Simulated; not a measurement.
Run report: C3H9In, single-point calculation

C3H9In (InH2(nPr)), computed with RKS RPBE/def2-mTZVP.

Some settings of this run were made unusual or wrong on purpose. The geometry comes from this level: PBE0-D4/def2-SVP.

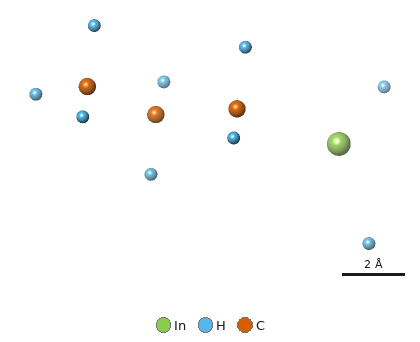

The structure as given in the input (ball-and-stick view, seen at an oblique angle).

Input:
```yaml
crystal:
  periodic: [false, false, false]
  atoms:
    - {symbol: In, position_ang: [2.241148, 3.990622, 1.567630]}
    - {symbol: H, position_ang: [5.622873, 4.053754, 1.383103]}
    - {symbol: H, position_ang: [0.732113, 6.764762, 1.391568]}
    - {symbol: C, position_ang: [0.355445, 0.319869, 1.526137]}
    - {symbol: C, position_ang: [-0.435100, -0.645079, -1.278559]}
    - {symbol: C, position_ang: [-1.835276, -3.116451, -1.235847]}
    - {symbol: H, position_ang: [-1.426604, 0.655211, 2.480377]}
    - {symbol: H, position_ang: [1.383288, -1.029585, 2.472406]}
    - {symbol: H, position_ang: [1.296494, -0.711389, -2.346616]}
    - {symbol: H, position_ang: [-1.539992, 0.913892, -2.187978]}
    - {symbol: H, position_ang: [-3.608676, -2.827849, -0.302157]}
    - {symbol: H, position_ang: [-2.226343, -3.656432, -3.156859]}
    - {symbol: H, position_ang: [-0.777977, -4.536560, -0.284148]}
basis:
  gaussian: {orbitals: def2-mTZVP}
hamiltonian: {xc: {name: RPBE}}
scf: {omitted_lower_state_checks: [starts]}
```

Run as:
```bash
dft run in.yaml --threads 4 --pin off --events-out ev --progress --plain --max-ram 3916MiB
```

Log:
```
Functional definition: RPBE
  name "RPBE"
  cite "Hammer, Hansen & Nørskov, Phys. Rev. B 59, 7413 (1999) doi:10.1103/PhysRevB.59.7413"
  cite "Perdew, Burke & Ernzerhof, Phys. Rev. Lett. 77, 3865 (1996) doi:10.1103/PhysRevLett.77.3865"
  parameter kappa = 0.804
  parameter beta = 0.06672455060314922
  exchange = rpbe_x(kappa = kappa, mu = beta*pi^2/3)
  correlation = pbe_c(beta = beta)
these checks for a lower state are left out or cut short: starts
1312 factors; their error is unknown
mean field evaluation 1: about -8390.7038 eV, gradient 3.8e1 eV
mean field evaluation 2: about -8080.7480 eV, gradient 1.4e2 eV
mean field evaluation 4: about -8345.9696 eV, gradient 9.5e1 eV
mean field evaluation 8: about -8397.7171 eV, gradient 2.5e-1 eV
mean field -8397.71083517 eV, -308.6101810197 hartree, gradient 2.2e-5 eV, S^2 0.000000; 0 other end points of the search recorded, 0 dependent functions left out
reference -8397.71092428 eV, -308.6101842942 hartree; 24, 24 occupied and 96, 96 virtual orbitals, 1312 factors
Total energy: -8397.71092428 eV, -308.6101842942 hartree
Checks for a lower state left out: starts
```

Outcome:

```csv
quantity,value
outcome,converged
total energy,−8397.7109 eV
SCF solution under orbital rotations,stable
hardware,"4 threads of Arm Neoverse V2, 23 GiB of memory available, shared host"
wall time,1.1 s (CPU time 3.8 s)
peak memory,0.15 GiB
```

The input was spoiled on purpose: the coordinates are scaled as if typed in the wrong unit. The program still converged, but the numbers can't be taken as results for the intended system.
